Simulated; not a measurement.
## Run report: MoS₂, single-point calculation (part 1 of 2)

MoS₂ (R-3m, 3 atoms in the cell), computed with DFT PBE+U, scalar-relativistic, plane waves, PAW, Ueff = 4 eV on Mo atom 1 d, spin-polarised.

The structure derives from an entry of the Crystallography Open Database. It belongs to a series of runs on one base structure; here: from atoms, default search. Figures and captions count atoms from 1; the log counts them from 0 in places.

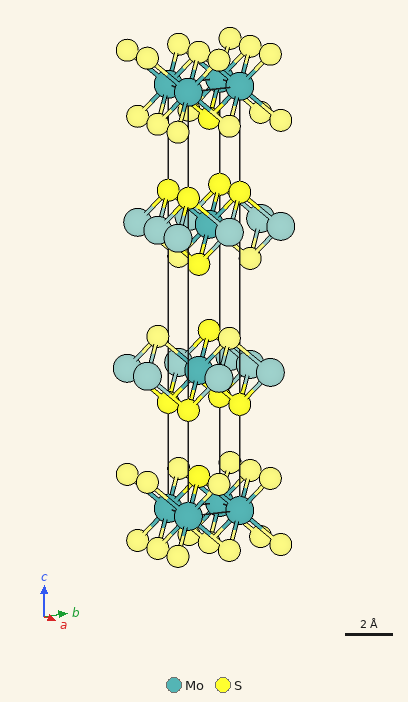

**Figure 1.** The structure (ball-and-stick view of the cell 3 times as large as that of the calculation, set on its symmetry axes, seen slightly off an axis; neighbours outside the cell are drawn fainter).

Input
```yaml
crystal:
  lattice:
    - [1.58550029, 0.91538902, 6.11499825]
    - [-1.58550029, 0.91538902, 6.11499825]
    - [0.0, -1.83077804, 6.11499825]
  atoms:
    - { symbol: Mo, position: [0.0, 0.0, 0.0], spin: 2.0 }
    - { symbol: S, position: [0.75, 0.75, 0.75] }
    - { symbol: S, position: [0.25, 0.25, 0.25] }
basis:
  ecutwfc: 420
  ecutrho_ratio: 4
kpoints:
  mp_grid: { grid: [7, 7, 7] }
hamiltonian:
  xc: pbe
  hubbard: { sites: [{ site: 0, l: d, u_eff: 4.0 }] }
scf:
  occupations: { method: gaussian, width: 0.05 }
output:
  forces: true
  stress: true
  eigenvalues: true
  populations: true
  hubbard: { sites: [{ site: 0, l: d }] }
  write_density: true
  write_potential: true
  elf: true
  volumetric_format: npy
magnetization:
  spin_polarized: true
```

Hardware: 2 threads of Arm Neoverse N1, 54 GiB of memory available, shared host.

Run as:
```bash
dft run input.yaml --threads 2 --pin off --max-ram 3072MiB --backend cpu --events-out ev --progress --plain --runs-dir out
```

Output
```
basis.fft_grid_basis auto: the FFT boxes are laid along the combinations [[1, -1, 0], [0, 1, 0], [0, -1, 1]] of the cell's own vectors, 3.171, 6.383 and 3.171 Å long. The dense box has 24×45×24 points. Along the cell's own vectors, as sized, it would have 45×45×45, 3.52 times as many. Of the 12 symmetry operations that the crystal satisfies within crystal.symmetry.tolerance (time reversal apart; of a slab, those that keep its plane) the dense box along the cell's own vectors carries 12, and the one as laid loses 8 of those. basis.fft_grid_basis: typed keeps the cell's own vectors: state it where this run's energies or levels are differenced outside the engine with another run's, or held beside a run that keeps those vectors. Those combinations have planes normal to reciprocal vector 3, as the cell's own vectors have. Each planar average written beside output.write_density, output.write_potential has a row for each plane of the box: 24. The volumetric files lie along those combinations, not along the cell's own vectors: a cube or XSF file states them, and fields.json those of NumPy files.
Mo: projections on atomic orbitals take those of the free atom [Ar 3d10] 4s2 4p6 4d5 5s1, of charge +0.00 (hamiltonian.pseudopotentials.projection_atoms); the dataset's partial waves leave at most 6.0e-6 of an orbital's norm unspanned inside its sphere
S: projections on atomic orbitals take those of the free atom [Ne] 3s2 3p4, of charge +0.00 (hamiltonian.pseudopotentials.projection_atoms); the dataset's partial waves leave at most 1.6e-7 of an orbital's norm unspanned inside its sphere
Engine: dft, aarch64-unknown-linux-gnu
Pseudopotentials: kind: paw
Pseudopotential: Mo, paw, valence charge 14, recommended cutoff 420 eV (normal), Mo.paw
Pseudopotential: S, paw, valence charge 6, recommended cutoff 420 eV (normal), S.paw
Functional definition: PBE
  parameter kappa = 0.804
  parameter beta = 0.06672455060314922
  exchange = pbe_x(kappa = kappa, mu = beta*pi^2/3)
  correlation = pbe_c(beta = beta)
Crystal: 3 atoms, lattice volume = 53.250 Å³
Basis set: ecut = 420 eV, 1023 PW (Γ), FFT grids on a1−a2, a2, −a2+a3, exchange–correlation on 48×90×48 points (8 copies of the dense FFT grid, shifted against one another)
Bands: 18, of which v1, the nominal top of the filled ones, is band 13 counted from 1 (12 counted from 0)
Symmetry: 12 space group operations
Space group: R-3m (ITA 166), of the structure as read, at distance tolerance 3.8e-5 Å
Magnetic group: BNS 166.97 (UNI 1327), of the structure as read, at distance tolerance 3.8e-5 Å
k-points: 44 of 343
Non-local potential: Mo, projectors of the file, l = 0: 3, l = 1: 2, l = 2: 2, l = 3: 1
Non-local potential: S, projectors of the file, l = 0: 2, l = 1: 2, l = 2: 2
PAW form: soft (Blöchl's): semilocal exchange-correlation on the pseudo side does not see the compensation charge
PAW one-centre angular grid: Mo, 590 points (default); XC on 64 Gauss nodes
PAW one-centre angular grid: S, 110 points (default); XC on 64 Gauss nodes
Initial density: superposition of atomic densities (chi_scale 0.1, normalization cell)
Starting moments: Σ|m| = 2 μB on 1 of 3 sites
Initial wavefunctions: pseudopotential atomic-orbital guess
Functional: x = pbe(κ = 0.804, μ = 0.2195149727645171), c = pbe(β = 0.06672455060314922)
SCF iter   1: F=—  HF=-6757.895286 eV  |F-HF|=—  |Δ(HF+E_count)|=         —  Δρ=6.94e-2 (↑6.94e-2 ↓3.81e-2)  dr2=6.87e0  dr2_m=5.69e-1  M=1.372 μB ∫|m|=1.534 μB  β_m=0.30  ethr=3.10e-3  ⟨swp⟩=6.0  Hψ=8859  notcnv=0
preconditioner: auto → Kerker (q_TF=auto, 2.421 Å⁻¹)  [metal: Δε(μ)=0.021 eV  Ē_g=9.870 eV  σ=0.050 eV  W_gap=0.23  n_scr=16 (ndim 8)  ℏωp=21.6 eV  f_vac=0.002  D(μ)=1.64/eV (n_scr^D=10)]
spin=Collinear: Kerker preconditioning applied to the charge; magnetization (m = ρ↑ − ρ↓) channel mixes plain (no charge-response kernel on spin).
SCF iter   2: F=—  HF=-6756.925006 eV  |F-HF|=—  |Δ(HF+E_count)|=   9.70e-1  Δρ=4.08e-2 (↑4.08e-2 ↓2.63e-2)  dr2=1.88e0  dr2_m=2.62e-1  M=1.359 μB ∫|m|=1.535 μB  β_m=0.30  ethr=3.10e-3  ⟨swp⟩=3.1  Hψ=3638  notcnv=0  defer=63
SCF iter   3: F=—  HF=-6756.700537 eV  |F-HF|=—  |Δ(HF+E_count)|=   2.24e-1  Δρ=2.14e-2 (↑1.39e-2 ↓2.14e-2)  dr2=6.99e-1  dr2_m=9.15e-2  M=1.396 μB ∫|m|=1.709 μB  β_m=0.30  ethr=3.10e-3  ⟨swp⟩=2.6  Hψ=2914  notcnv=0  defer=63
SCF iter   4: F=—  HF=-6756.812811 eV  |F-HF|=—  |Δ(HF+E_count)|=   1.12e-1  Δρ=2.35e-2 (↑2.35e-2 ↓1.36e-2)  dr2=6.35e-1  dr2_m=8.19e-2  M=1.335 μB ∫|m|=1.547 μB  β_m=0.30  ethr=2.69e-3  ⟨swp⟩=2.7  Hψ=3306  notcnv=0  defer=52
SCF iter   5: F=—  HF=-6756.745495 eV  |F-HF|=—  |Δ(HF+E_count)|=   6.73e-2  Δρ=1.01e-2 (↑8.67e-3 ↓1.01e-2)  dr2=1.58e-1  dr2_m=2.99e-2  M=1.359 μB ∫|m|=1.671 μB  β_m=1.00  ethr=2.44e-3  ⟨swp⟩=2.3  Hψ=2724  notcnv=0  defer=48
SCF iter   6: F=—  HF=-6756.776506 eV  |F-HF|=—  |Δ(HF+E_count)|=   3.10e-2  Δρ=4.43e-3 (↑4.43e-3 ↓2.29e-3)  dr2=5.08e-2  dr2_m=1.76e-3  M=1.375 μB ∫|m|=1.715 μB  β_m=1.00  ethr=6.06e-4  ⟨swp⟩=2.0  Hψ=2310  notcnv=0  defer=52
SCF iter   7: F=—  HF=-6756.791720 eV  |F-HF|=—  |Δ(HF+E_count)|=   1.52e-2  Δρ=3.25e-3 (↑3.25e-3 ↓2.06e-3)  dr2=2.55e-2  dr2_m=8.37e-4  M=1.404 μB ∫|m|=1.743 μB  β_m=1.00  ethr=1.95e-4  ⟨swp⟩=2.1  Hψ=2074  notcnv=0  defer=51
SCF iter   8: F=—  HF=-6756.802465 eV  |F-HF|=—  |Δ(HF+E_count)|=   1.07e-2  Δρ=1.43e-3 (↑1.43e-3 ↓7.96e-4)  dr2=9.56e-4  dr2_m=4.47e-4  M=1.437 μB ∫|m|=1.751 μB  β_m=1.00  ethr=9.83e-5  ⟨swp⟩=2.6  Hψ=2254  notcnv=0  defer=51
SCF iter   9: F=—  HF=-6756.814346 eV  |F-HF|=—  |Δ(HF+E_count)|=   1.19e-2  Δρ=1.73e-3 (↑1.73e-3 ↓7.85e-4)  dr2=3.72e-3  dr2_m=3.57e-4  M=1.456 μB ∫|m|=1.762 μB  β_m=0.30  ethr=3.68e-6  ⟨swp⟩=2.1  Hψ=2576  notcnv=0  defer=51
Mixer restart at iter 9: flushing history
spin-set hold released at iteration 9 (site moments contracting): the magnetisation degrees of freedom join the quasi-Newton model from the next iteration; the mixer history was flushed
SCF iter  10: F=—  HF=-6756.822869 eV  |F-HF|=—  |Δ(HF+E_count)|=   8.52e-3  Δρ=1.88e-3 (↑1.88e-3 ↓5.49e-4)  dr2=1.12e-3  dr2_m=5.80e-4  M=1.467 μB ∫|m|=1.765 μB  β_m=0.58  ethr=3.68e-6  ⟨swp⟩=2.3  Hψ=2402  notcnv=0  defer=51
SCF iter  11: F=—  HF=-6756.843581 eV  |F-HF|=—  |Δ(HF+E_count)|=   2.07e-2  Δρ=2.02e-3 (↑2.02e-3 ↓4.89e-4)  dr2=7.88e-4  dr2_m=6.69e-4  M=1.491 μB ∫|m|=1.767 μB  β_m=0.82  ethr=3.68e-6  ⟨swp⟩=2.0  Hψ=2668  notcnv=0  defer=51
SCF iter  12: F=—  HF=-6756.850576 eV  |F-HF|=—  |Δ(HF+E_count)|=   7.00e-3  Δρ=7.42e-4 (↑7.42e-4 ↓4.57e-4)  dr2=1.53e-4  dr2_m=1.55e-4  M=1.495 μB ∫|m|=1.749 μB  β_m=0.91  ethr=3.03e-6  ⟨swp⟩=2.1  Hψ=3205  notcnv=0  defer=51
SCF iter  13: F=—  HF=-6756.851184 eV  |F-HF|=—  |Δ(HF+E_count)|=   6.07e-4  Δρ=3.60e-4 (↑3.57e-4 ↓3.60e-4)  dr2=2.55e-5  dr2_m=5.80e-5  M=1.487 μB ∫|m|=1.738 μB  β_m=0.96  ethr=5.87e-7  ⟨swp⟩=2.1  Hψ=2664  notcnv=0  defer=50
SCF iter  14: F=—  HF=-6756.851708 eV  |F-HF|=—  |Δ(HF+E_count)|=   5.25e-4  Δρ=1.23e-4 (↑1.23e-4 ↓1.20e-4)  dr2=4.55e-6  dr2_m=5.02e-6  M=1.482 μB ∫|m|=1.721 μB  β_m=0.98  ethr=9.81e-8  ⟨swp⟩=3.1  Hψ=3483  notcnv=0  defer=50
SCF iter  15: F=—  HF=-6756.851734 eV  |F-HF|=—  |Δ(HF+E_count)|=   2.56e-5  Δρ=4.61e-5 (↑4.30e-5 ↓4.61e-5)  dr2=3.77e-7  dr2_m=8.22e-7  M=1.481 μB ∫|m|=1.716 μB  β_m=0.99  ethr=1.75e-8  ⟨swp⟩=2.1  Hψ=2723  notcnv=0  defer=50
SCF iter  16: F=—  HF=-6756.851737 eV  |F-HF|=—  |Δ(HF+E_count)|=   3.20e-6  Δρ=1.49e-5 (↑7.06e-6 ↓1.49e-5)  dr2=1.49e-7  dr2_m=5.32e-8  M=1.481 μB ∫|m|=1.714 μB  β_m=0.99  ethr=1.45e-9  ⟨swp⟩=3.1  Hψ=3008  notcnv=0  defer=50
SCF iter  17: F=-6756.851737 eV  HF=-6756.851737 eV  |F-HF|=2.50e-9  |Δ(HF+E_count)|=   1.42e-7  Δρ=2.17e-6 (↑2.17e-6 ↓1.94e-6)  dr2=6.52e-9  dr2_m=1.08e-9  M=1.480 μB ∫|m|=1.713 μB  ethr=3.85e-10  ⟨swp⟩=12.4  Hψ=11581  notcnv=0
SCF 1 converged in 17 iterations: F = -6756.851737 eV  dr2 = 6.52e-9
  greatest PAW one-centre occupation: 0.998 electrons in one spin orbital (limit 2), on the Mo atom at site 0 (counted from 0), in its partial waves of l = 0
Initial density: read from a saved state, or passed on in memory by an earlier SCF of this step, an earlier step, the calling program or the single point that the run made first
Starting moments: Σ|m| = 2 μB on 1 of 3 sites; this step starts from the density that it was given
Initial wavefunctions: those read from a saved state, or passed on in memory by an earlier step or the calling program
iter 1 solved again at ethr=2.51e-11 eV; its pass at ethr=3.85e-6 eV (dr2=6.52e-9 eV) is discarded
SCF iter   1: F=—  HF=-6756.851737 eV  |F-HF|=—  |Δ(HF+E_count)|=         —  Δρ=2.17e-6 (↑2.17e-6 ↓1.94e-6)  dr2=6.52e-9  dr2_m=1.08e-9  M=1.480 μB ∫|m|=1.713 μB  ethr=2.51e-11  ⟨swp⟩=1.0  Hψ=9704  notcnv=0
preconditioner: auto → Kerker (q_TF=auto, 2.421 Å⁻¹)  [metal: Δε(μ)=0.012 eV  Ē_g=9.278 eV  σ=0.050 eV  W_gap=0.13  n_scr=16 (ndim 8)  ℏωp=21.6 eV  f_vac=0.015  D(μ)=1.34/eV (n_scr^D=4)]
spin=Collinear: Kerker preconditioning applied to the charge; magnetization (m = ρ↑ − ρ↓) channel mixes plain (no charge-response kernel on spin).
SCF iter   2: F=—  HF=-6756.965072 eV  |F-HF|=—  |Δ(HF+E_count)|=   1.13e-1  Δρ=6.91e-3 (↑5.17e-3 ↓6.91e-3)  dr2=1.78e-1  dr2_m=1.71e-3  M=0.164 μB ∫|m|=0.447 μB  ethr=3.85e-6  ⟨swp⟩=1.0  Hψ=10537  notcnv=0
SCF iter   3: F=—  HF=-6756.949552 eV  |F-HF|=—  |Δ(HF+E_count)|=   1.55e-2  Δρ=1.63e-3 (↑1.63e-3 ↓1.47e-3)  dr2=2.46e-3  dr2_m=4.20e-4  M=-0.071 μB ∫|m|=0.273 μB  ethr=3.85e-6  ⟨swp⟩=1.0  Hψ=6432  notcnv=0
SCF iter   4: F=—  HF=-6756.950797 eV  |F-HF|=—  |Δ(HF+E_count)|=   1.24e-3  Δρ=1.48e-4 (↑1.21e-4 ↓1.48e-4)  dr2=1.38e-5  dr2_m=6.14e-6  M=-0.081 μB ∫|m|=0.334 μB  ethr=3.85e-6  ⟨swp⟩=1.0  Hψ=5029  notcnv=0
SCF iter   5: F=—  HF=-6756.950811 eV  |F-HF|=—  |Δ(HF+E_count)|=   1.46e-5  Δρ=2.10e-5 (↑2.10e-5 ↓1.93e-5)  dr2=8.19e-7  dr2_m=8.28e-8  M=-0.082 μB ∫|m|=0.338 μB  ethr=8.14e-8  ⟨swp⟩=1.0  Hψ=4655  notcnv=0
SCF iter   6: F=-6756.950811 eV  HF=-6756.950811 eV  |F-HF|=8.13e-8  |Δ(HF+E_count)|=   1.14e-7  Δρ=6.89e-6 (↑6.89e-6 ↓6.09e-6)  dr2=9.89e-8  dr2_m=1.62e-9  M=-0.082 μB ∫|m|=0.339 μB  ethr=3.85e-10  ⟨swp⟩=1.1  Hψ=4583  notcnv=0
this SCF's setup event announced max_iter 8: a cap that the engine derives, which gives way to 183 iterations because this look along open shells stands lower than the state that it set out from. From here on the SCF can send more iterations than it announced.
SCF iter   7: F=-6756.950811 eV  HF=-6756.950811 eV  |F-HF|=8.04e-8  |Δ(HF+E_count)|=  2.56e-10  Δρ=6.86e-6 (↑6.86e-6 ↓6.06e-6)  dr2=9.78e-8  dr2_m=1.64e-9  M=-0.082 μB ∫|m|=0.339 μB  ethr=3.80e-10  ⟨swp⟩=1.0  Hψ=5074  notcnv=0
SCF 2 converged in 7 iterations: F = -6756.950811 eV  dr2 = 9.78e-8
iter 1 solved again at ethr=3.74e-10 eV; its pass at ethr=3.10e-3 eV (dr2=9.73e-8 eV) is discarded
```

Run time: the run behind this (3 atoms in its input) took 2.2 min on 2 threads of Arm Neoverse N1. The machine was shared, so the time is rough. The program was a development build.
